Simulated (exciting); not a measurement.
The Th L₃ edge of atom 1 in BaThO3, space group Pm-3m, with 6 O at 2.24 Å (octahedral, site symmetry m-3m), was computed at 2 levels: exchange and screened direct term (singlet BSE) and independent particles. Common settings: exciting, all-electron LAPW+lo, LDA, 3×3×3 shifted k points, 55 conduction bands, |G+q| up to 3 bohr⁻¹ (2 in the exchange term), full RPA screening with nempty = 84, Lorentzian half width 3.56 eV.

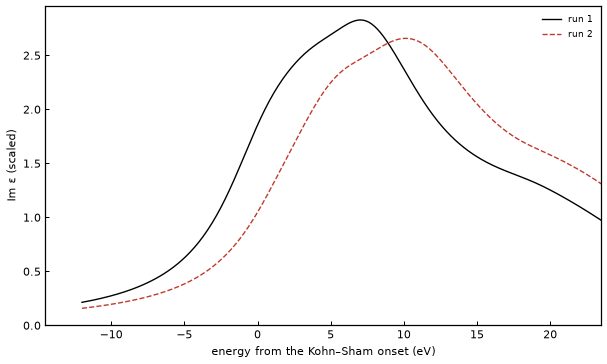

Energy from the Kohn–Sham onset, core level to the lowest empty state found on the meshes used; all runs on one relative scale.

The database entry behind the starting cell is an old determination (1934), so it need not match the best structure at ambient conditions.

Which run is which, and why?

Run 1: exchange and screened direct term (singlet BSE); highest local maximum in the window at 7.0 eV. Run 2: independent particles; highest local maximum in the window at 10.1 eV. The attractive direct term pulls weight down: the curves pass 0.42 at -7.0 and -4.4 eV in the order of the runs. Fine structure above the first lines is partly noise of the 27-point mesh.

Wall times in the study that this comes from, which may hold more runs than are used here (exciting, LDA, LAPW, BaThO3, 5 atoms, k-mesh 3×3×3), on shared hosts:

| run | empty bands | hardware | runs | wall time |
| --- | --- | --- | --- | --- |
| SCF | – | 2 MPI ranks of Arm Neoverse N1 | 2 | 2.3 to 2.5 min each |
| core-level BSE | 55 | 2 MPI ranks of Arm Neoverse N1 | 1 | 52 min |
| independent-particle core spectrum, from stored matrix elements | 55 | 2 threads of Arm Neoverse N1 | 1 | 4.5 s |

Each time is that of one step. Some steps read the files of earlier runs, which need not all be listed here.

[Hosts, paths, dates, database ids (printed as entryN), source tags and the programs' standing remarks are cut or masked in the printed files.]
